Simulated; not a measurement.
# AsH₃ (singlet): inputs that go wrong

2 inputs are run for AsH₃ (singlet) as typed; the log has to tell whether the result can be used and what must change.

Computed with an electronic-structure code, Gaussian basis. Level: the settings change from run to run.

9 further runs of the same task are left out: 3 that didn't finish, 6 set aside as unsound or not needed.

### Step 1. The geometry

The geometry is a PBE0/def2-TZVP stationary point (not a proven minimum). No spin-orbit coupling is included. The filled d shell of As may be among the frozen orbitals whatever the setting's name suggests; the logs give the count.

4 atoms, charge 0, spin multiplicity 1.

Atoms are counted from 1 here; the program's logs count them from 0.

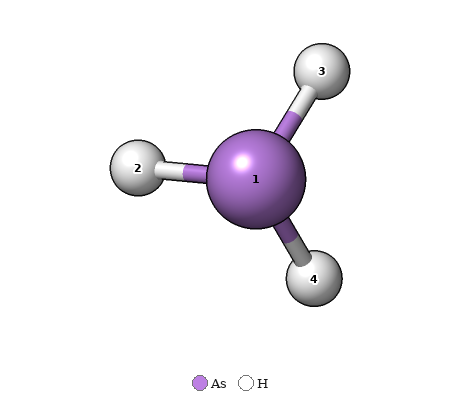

The structure; arsenic purple, hydrogen white; atoms are numbered from 1 in the order of the file.

Geometry (Å):

```mol
AsH3
  3D, bonds by distance, orders not assigned

  4  3  0  0  0  0  0  0  0  0999 V2000
    0.0002    0.0000   -0.0329 As  0  0
    1.2593    0.0140    0.8215 H   0  0
   -0.6489    1.0868    0.8116 H   0  0
   -0.6239   -1.1021    0.8106 H   0  0
  1  2  8  0
  1  3  8  0
  1  4  8  0
M  END
```

### Step 2. Attempt 1

The input, in.yaml:

```yaml
crystal:
  periodic: [false, false, false]
  atoms:
    - {symbol: As, position_ang: [0.000180, 0.000018, -0.032875]}
    - {symbol: H, position_ang: [1.259297, 0.013995, 0.821503]}
    - {symbol: H, position_ang: [-0.648855, 1.086822, 0.811601]}
    - {symbol: H, position_ang: [-0.623856, -1.102121, 0.810570]}
basis:
  gaussian: {orbitals: cc-pVDZ}
magnetization: {spin_polarized: false}
correlation: {method: ccsd_t, frozen_orbitals: {As: 20}}
accuracy: high
scf: {lower_state_search: full}
output: {forces: true}
```

The run is started by

```
$ dft run in.yaml --threads 1 --pin off --events-out ev --progress --plain --max-ram 2393MiB
```

Output:

```text
Functional definition: HF
  name "HF"
  cite "Fock, Z. Phys. 61, 126 (1930) doi:10.1007/BF01340294"
  parent pbe
  exchange = exact_x
  correlation = 0
Error: "frozen_orbitals" has no count for H
```

It took 0.06 s on 1 thread of Arm Neoverse V1, shared host.

What is wrong: The run was refused. The frozen-orbital counts are incomplete or too large. To mend it, leave frozen_orbitals out, or give each element a count that its core has.

### Step 3. Attempt 2

The input, in.yaml:

```yaml
crystal:
  periodic: [false, false, false]
  atoms:
    - {symbol: As, position_ang: [0.000180, 0.000018, -0.032875]}
    - {symbol: H, position_ang: [1.259297, 0.013995, 0.821503]}
    - {symbol: H, position_ang: [-0.648855, 1.086822, 0.811601]}
    - {symbol: H, position_ang: [-0.623856, -1.102121, 0.810570]}
basis:
  gaussian: {orbitals: aug-cc-pVDZ, point_charges: [{charge: 1.00, position_ang: [5.646, 0.313, -0.774]}]}
correlation: {active_space: {window: {electrons: 2, orbitals: 2}}}
scf: {lower_state_search: full}
magnetization: {spin_polarized: true, initial_magnetization: 0}
```

Launched as before.

Output:

```text
Error: invalid value for `correlation.active_space`: it starts from restricted Hartree–Fock orbitals; set hamiltonian.xc: hf without magnetization.spin_polarized
```

Run time: 0.03 s. Hardware: 1 thread of Arm Neoverse V1, shared host.

What is wrong: The run was refused. An active space is asked on unrestricted orbitals. Cure: drop spin_polarized: true.

### Step 4. How the runs ended

```csv
attempt,level,ended,cause,time
1,CCSD(T) on RHF/cc-pVDZ,refused,the frozen-orbital counts are incomplete or too large,0.06 s
2,"CASSCF(2,2)/aug-cc-pVDZ",refused,an active space is asked on unrestricted orbitals,0.03 s
```

2 refused.
